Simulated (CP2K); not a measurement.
**A workflow on C5H8 (1,2-pentadiene)**

We compute a geometry optimisation (RM1), then the harmonic vibrations of C5H8 (1,2-pentadiene). 

The calculation is run with CP2K 2026.2.

3 further runs of the same task are left out: 3 that didn't finish.

**The experiment to reproduce.**

CRC Handbook of Chemistry and Physics quotes, for the gas at 298.15 K: heat of formation 33.6 kcal/mol.

How close the calculation comes is told below.

**1. The molecule**

The species is C5H8 (13 atoms), meant as a singlet with charge 0. SMILES: `C=C=CCC`. The coordinates come from a GFN2-xTB relaxation. This is one conformer, not always the lowest. The run starts from this shape.

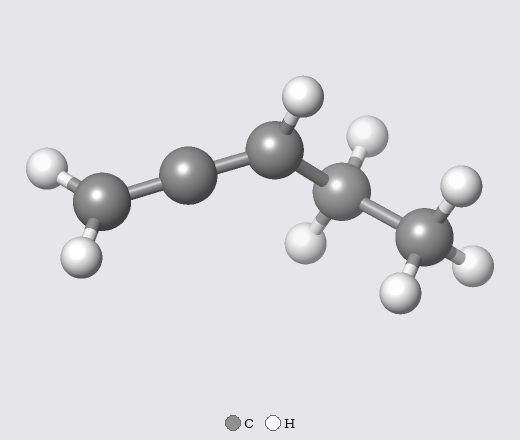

Viewed from a chosen angle; carbon grey, hydrogen white.

**2. A structure relaxation at RM1 (run 1)**

molecule.inp reads:

```
&GLOBAL
    PROJECT molecule
    RUN_TYPE GEO_OPT
    PRINT_LEVEL LOW
&END GLOBAL

&FORCE_EVAL
    METHOD Quickstep
    &DFT
        &QS
            METHOD RM1
            EPS_DEFAULT 1.0E-10
            &SE
                &COULOMB
                    CUTOFF [angstrom] 50
                    RC_RANGE [angstrom] 0
                &END COULOMB
                &EXCHANGE
                    CUTOFF [angstrom] 50
                    RC_RANGE [angstrom] 0
                &END EXCHANGE
            &END SE
        &END QS
        &POISSON
            PERIODIC NONE
            POISSON_SOLVER ANALYTIC
        &END POISSON
        &SCF
            SCF_GUESS ATOMIC
            EPS_SCF 1.0E-07
            MAX_SCF 100
            ADDED_MOS 2
            &DIAGONALIZATION
                ALGORITHM STANDARD
            &END DIAGONALIZATION
            &MIXING
                METHOD DIRECT_P_MIXING
                ALPHA 0.4
            &END MIXING
        &END SCF
        &PRINT
            &MOMENTS
                PERIODIC F
                REFERENCE COM
                MAX_MOMENT 1
            &END MOMENTS
            &MULLIKEN OFF
            &END MULLIKEN
            &HIRSHFELD OFF
            &END HIRSHFELD
        &END PRINT
    &END DFT
    &SUBSYS
        &CELL
            ABC 13.9 15.1 14.6
            PERIODIC NONE
        &END CELL
        &COORD
            C      6.075835     9.275625     9.122640
            C      6.694095     8.237785     8.657100
            C      7.320125     7.211835     8.171730
            C      7.814005     7.115515     6.754900
            C      7.155585     5.947215     6.024350
            H      5.002025     9.366085     9.068300
            H      6.601165    10.090755     9.594940
            H      7.501205     6.343705     8.793480
            H      7.602185     8.048475     6.229910
            H      8.897975     6.968325     6.766070
            H      7.367015     5.009245     6.534020
            H      6.076755     6.082865     5.988790
            H      7.529345     5.877725     5.005060
        &END COORD
    &END SUBSYS
&END FORCE_EVAL

&MOTION
    &GEO_OPT
        OPTIMIZER BFGS
        MAX_ITER 100
        MAX_FORCE 1.0E-04
        RMS_FORCE 6.7E-05
    &END GEO_OPT
    &PRINT
        &TRAJECTORY
            &EACH
                GEO_OPT 1
            &END EACH
        &END TRAJECTORY
        &FORCES ON
            &EACH
                GEO_OPT 1
            &END EACH
        &END FORCES
        &RESTART OFF
        &END RESTART
        &RESTART_HISTORY OFF
        &END RESTART_HISTORY
    &END PRINT
&END MOTION
```

The run is started by

```
$ OMP_NUM_THREADS=1 cp2k.psmp -i molecule.inp -o molecule.out
```

The program printed:

```text
CP2K| version string:                                       CP2K version 2026.2
[...]
 GLOBAL| Method name                                                        CP2K
[...]
 GLOBAL| Run type                                                        GEO_OPT
[...]
                             - Atoms:                                         13
[...]
                             - Spherical basis functions:                     28
[...]
 Number of electrons:                                                         28
[...]
     1 P_Mix/Diag. 0.40E+00    0.0     0.84188134       -18.4254007381 -1.84E+01
[...]
  *** SCF run converged in    23 steps ***
[...]
 ENERGY| Total FORCE_EVAL ( QS ) energy [hartree]            -27.148137433419656
[...]
 OPT| Step number                                                              0
[...]
 OPT| Total energy [hartree]                                      -27.1481374334
[...]
 OPT| Step number                                                              6
[...]
 OPT| Total energy [hartree]                                      -27.1498685850
[...]
 OPT| Step number                                                              7
[...]
 OPT| Total energy [hartree]                                      -27.1498695198
[...]
 ***                    GEOMETRY OPTIMIZATION COMPLETED                      ***
[...]
    10 DIIS/Diag.  0.28E-07    0.0     0.00000003       -27.1498695198 -1.42E-13
  *** SCF run converged in    10 steps ***
  Core-core repulsion energy [eV]:                           2005.28459803879809
  Core Hamiltonian energy [eV]:                             -1126.35664298898268
  Two-electron integral energy [eV]:                        -3235.42695241725278
  Electronic energy [eV]:                                   -2744.07011919760907
  Total energy [eV]:                                         -738.78552115881098
  Atomic reference energy [eV]:                               740.14944478227073
  Heat of formation [kcal/mol]:                                31.45282844985251
[...]
 SE_DIPOLE| Moment [Debye]         -0.05426850       0.10331427       0.15694992
 SE_DIPOLE| Derivative [a.u.]       0.00000000       0.00000000       0.00000000
 ENERGY| Total FORCE_EVAL ( QS ) energy [hartree]            -27.149869519804241
[...]
```

Run time: 0.72 s. Hardware: 1 thread of Arm Neoverse N1, shared host; peak memory 0.14 GiB.

The path in brief:

```csv
step,energy from the first frame kept (eV),largest force (eV/Å)
1,0.0000,0.5390
2,-0.0109,0.1275
3,-0.0119,0.0336
4,-0.0120,0.0169
5,-0.0121,0.0129
6,-0.0123,0.0101
7,-0.0123,0.0058
8,-0.0123,0.0058
```

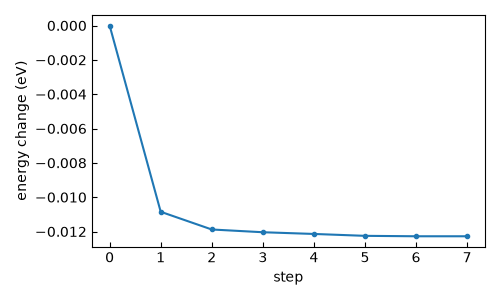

Energy along the run.

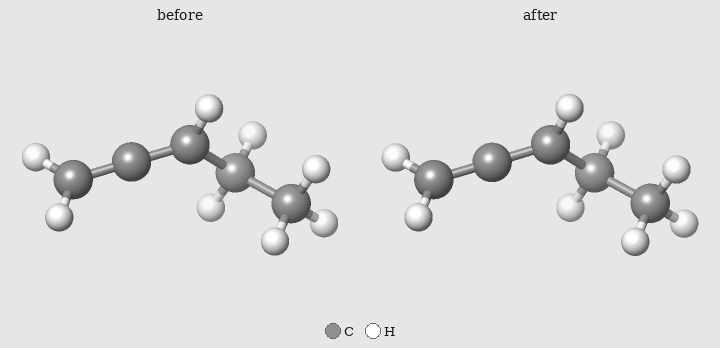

Before and after, at one scale.

After the run. Bond lengths: C1–C2 1.291 Å, C2–C3 1.296 Å, C3–C4 1.493 Å, C4–C5 1.521 Å, C1–H6 1.086 Å, C1–H7 1.086 Å, C3–H8 1.095 Å, C4–H9 1.111 Å, C4–H10 1.112 Å, C5–H11 1.099 Å, C5–H12 1.099 Å, C5–H13 1.099 Å. Some angles: C1–C2–C3 179.5°, C2–C3–C4 122.3°, C3–C4–C5 109.9°, C2–C1–H6 122.9°, C2–C1–H7 123.0°, C2–C3–H8 120.6°, C4–C3–H8 117.0°, C3–C4–H9 111.7°, C3–C4–H10 109.2°, C5–C4–H9 110.4°.

**3. Vibrational wavenumbers at RM1 (run 2)**

molecule.xyz reads:

```xyz
13

C      6.082787     9.263086     9.114284
C      6.698346     8.233229     8.638168
C      7.314908     7.193348     8.170240
C      7.810845     7.124515     6.764079
C      7.156106     5.957811     6.040005
H      5.003105     9.376129     9.075402
H      6.597126    10.092673     9.590749
H      7.494689     6.318619     8.804446
H      7.627228     8.072950     6.216008
H      8.916943     7.014515     6.771725
H      7.355964     4.995237     6.532130
H      6.063332     6.067105     5.988745
H      7.515944     5.865935     5.005318
```

calc.py reads:

```python
import numpy as np
from ase.io import read
from ase.calculators.cp2k import CP2K
from ase.vibrations import Vibrations
from ase.thermochemistry import IdealGasThermo

atoms = read("molecule.xyz")
atoms.set_cell([13.9, 15.1, 14.6])
atoms.center()
cp2k_input = """
&FORCE_EVAL
  METHOD QUICKSTEP
  &DFT
    CHARGE 0
    MULTIPLICITY 1
    &QS
      METHOD RM1
      EPS_DEFAULT 1.0E-10
      &SE
        &COULOMB
          CUTOFF [angstrom] 50
          RC_RANGE [angstrom] 0
        &END COULOMB
        &EXCHANGE
          CUTOFF [angstrom] 50
          RC_RANGE [angstrom] 0
        &END EXCHANGE
      &END SE
    &END QS
    &POISSON
      PERIODIC NONE
      POISSON_SOLVER ANALYTIC
    &END POISSON
    &SCF
      SCF_GUESS ATOMIC
      EPS_SCF 1.0E-08
      MAX_SCF 100
      ADDED_MOS 2
      &DIAGONALIZATION
        ALGORITHM STANDARD
      &END DIAGONALIZATION
      &MIXING
        METHOD DIRECT_P_MIXING
        ALPHA 0.4
      &END MIXING
    &END SCF
    &PRINT
      &MOMENTS
        PERIODIC F
        REFERENCE COM
        MAX_MOMENT 1
      &END MOMENTS
      &MULLIKEN OFF
      &END MULLIKEN
      &HIRSHFELD OFF
      &END HIRSHFELD
    &END PRINT
  &END DFT
  &SUBSYS
  &END SUBSYS
&END FORCE_EVAL
"""
calculator = CP2K(command="cp2k.psmp -s", label="gas", inp=cp2k_input, basis_set=None, basis_set_file=None, potential_file=None, pseudo_potential=None, xc=None, cutoff=None, max_scf=None, charge=None, uks=False,
            force_eval_method=None, print_level="LOW", poisson_solver=None, stress_tensor=False)
atoms.calc = calculator
energy = atoms.get_potential_energy()
print(f"energy {energy:.6f} eV")
vib = Vibrations(atoms, delta=0.01)
vib.run()
vib.summary()
modes = vib.get_energies()[-33:]
thermo = IdealGasThermo(vib_energies=modes, potentialenergy=energy, atoms=atoms, geometry="nonlinear", symmetrynumber=1, spin=0, ignore_imag_modes=True)
thermo.get_gibbs_energy(temperature=298.15, pressure=101325.0)
```

The run is started by

```
$ OMP_NUM_THREADS=1 python calc.py
```

The program printed:

```text
energy -738.785521 eV
---------------------
  #    meV     cm^-1
---------------------
  0    0.9i      7.5i
  1    0.7i      5.4i
  2    0.0i      0.3i
  3    0.0i      0.0i
  4    0.0       0.1
  5    0.4       3.0
  6    4.8      38.7
  7   20.6     165.8
  8   26.8     215.9
  9   42.3     341.0
 10   44.4     358.0
 11   69.5     560.8
 12   71.3     575.4
 13  104.3     841.3
 14  111.7     901.1
 15  117.9     950.5
 16  119.6     965.0
 17  124.1    1001.3
 18  129.7    1045.9
 19  136.1    1097.9
 20  140.9    1136.5
 21  143.0    1153.1
 22  147.8    1192.4
 23  152.6    1230.6
 24  160.8    1296.7
 25  161.1    1299.4
 26  161.7    1304.3
 27  163.9    1322.1
 28  167.7    1352.2
 29  183.2    1477.3
 30  270.1    2178.2
 31  363.8    2934.0
 32  370.6    2989.3
 33  375.5    3028.3
 34  375.6    3029.2
 35  377.3    3043.3
 36  382.5    3084.9
 37  382.5    3085.0
 38  383.2    3091.1
---------------------
Zero-point energy: 2.994 eV
Enthalpy components at T = 298.15 K:
===============================
Enthalpy components at T = 298.15 K:
===============================
E_pot               -738.786 eV
E_ZPE                  2.993 eV
Cv_trans (0->T)        0.039 eV
Cv_rot (0->T)          0.039 eV
Cv_vib (0->T)          0.096 eV
-------------------------------
U                   -735.619 eV
===============================
(C_v -> C_p)           0.026 eV
-------------------------------
H                   -735.593 eV
===============================

Entropy components at T = 298.15 K and P = 101325.0 Pa:
=================================================
{"":15s}{"S":13s}     {"T*S:13s}
S_trans (1 bar)    0.0016738 eV/K        0.499 eV
S_rot              0.0011112 eV/K        0.331 eV
S_elec             0.0000000 eV/K        0.000 eV
S_vib              0.0006178 eV/K        0.184 eV
S (1 bar -> P)    -0.0000011 eV/K       -0.000 eV
-------------------------------------------------
S                  0.0034017 eV/K        1.014 eV
=================================================

Free energy components at T = 298.15 K and P = 101325.0 Pa:
=======================
    H       -735.593 eV
 -T*S         -1.014 eV
-----------------------
    G       -736.608 eV
=======================
```

gas.out:

```text
CP2K| version string:                                       CP2K version 2026.2
 CP2K| Input file name                                                   gas.inp

 GLOBAL| Basis set file name                                           BASIS_SET
 GLOBAL| Potential file name                                           POTENTIAL
 GLOBAL| Coordinate file name                                      __STD_INPUT__
 GLOBAL| Method name                                                        CP2K
 GLOBAL| Project name                                                        gas
 GLOBAL| Run type                                                   ENERGY_FORCE
 GLOBAL| FFT library                                                       FFTW3
 GLOBAL| Diagonalization library                                       ScaLAPACK
 GLOBAL| Global print level                                                  LOW
 GLOBAL| Total number of message passing processes                             1
 GLOBAL| Number of threads for this process                                    1
 GLOBAL| CPU model name                                                  UNKNOWN

 GENERATE|  Preliminary Number of Bonds generated:                             0
 GENERATE|  Achieved consistency in connectivity generation.

[... 3 lines left out ...]
 *** WARNING in qs_kind_types.F:2264 :: Information provided in the input ***
[... 101 lines left out ...]
 SE_DIPOLE| Dipole type                                             non-periodic
[... 42 lines left out ...]
  *** SCF run converged in    22 steps ***
[... 13 lines left out ...]
 SE_DIPOLE| Moment [Debye]         -0.05946439       0.10855697       0.16086109
[... 46 lines left out ...]
  Heat of formation [kcal/mol]:                                31.51992290020733
[... 19 lines left out ...]
  Step     Update method      Time    Convergence         Total energy    Change
[... 32 lines left out ...]
 SE_DIPOLE| Moment [a.u.]          -0.01930484       0.03511123       0.06199782
[... 51 lines left out ...]
  Total energy [eV]:                                         -738.78205159559070
[... 7 lines left out ...]
 SE_DIPOLE| Derivative [a.u.]       0.00000000       0.00000000       0.00000000
[... 51 lines left out ...]
 SE_DIPOLE| Dipole type                                             non-periodic
[... 48 lines left out ...]
  *** SCF run converged in    28 steps ***
[... 6 lines left out ...]
  Total energy [eV]:                                         -738.78424997973787

  Atomic reference energy [eV]:                               740.14944478227073
  Heat of formation [kcal/mol]:                                31.48214253799216

 SE_DIPOLE| Dipole type                                             non-periodic
 SE_DIPOLE| Moment [a.u.]          -0.02275065       0.04017771       0.06750921
 SE_DIPOLE| Moment [Debye]         -0.05782638       0.10212153       0.17159127
 SE_DIPOLE| Derivative [a.u.]       0.00000000       0.00000000       0.00000000

 ENERGY| Total FORCE_EVAL ( QS ) energy [hartree]            -27.149822804830833

 Extrapolation method: ASPC

 Number of electrons:                                                         28
 Number of occupied orbitals:                                                 14
 Number of molecular orbitals:                                                16

 Number of orbital functions:                                                 28
 Number of independent orbital functions:                                     28

 SCF WAVEFUNCTION OPTIMIZATION

  Step     Update method      Time    Convergence         Total energy    Change
  ------------------------------------------------------------------------------
     1 P_Mix/Diag. 0.40E+00    0.0     0.01432991       -27.1479237374 -2.71E+01
     2 P_Mix/Diag. 0.40E+00    0.0     0.01055331       -27.1484361446 -5.12E-04
     3 DIIS/Diag.  0.24E-02    0.0     0.01487703       -27.1488349553 -3.99E-04
     4 DIIS/Diag.  0.95E-03    0.0     0.
```

It took 6.6 s on 1 thread of Arm Neoverse N1, shared host; peak memory 0.14 GiB.

**4. Results**

```
                                                             quantity             value
                                  run 1, RM1: total energy at the end      -27.14987 Eh
                                            run 1, RM1: dipole moment            0.20 D
                                        run 1, RM1: heat of formation     31.5 kcal/mol
                               run 2, RM1: lowest harmonic wavenumber           39 cm⁻¹
                              run 2, RM1: highest harmonic wavenumber         3091 cm⁻¹
                                        run 2, RM1: zero-point energy      288.8 kJ/mol
run 2, RM1: ideal-gas entropy at 298.15 K (symmetry number 1 as used)  78.4 cal/(mol K)
```

**Reading.** The optimisation (run 1, RM1) took 7 steps. The measured heat of formation at 298 K is 33.6 kcal/mol (CRC Handbook of Chemistry and Physics); the method is off by -2.2 kcal/mol. All 33 modes (run 2, RM1) are real, so the shape is a minimum at this level.
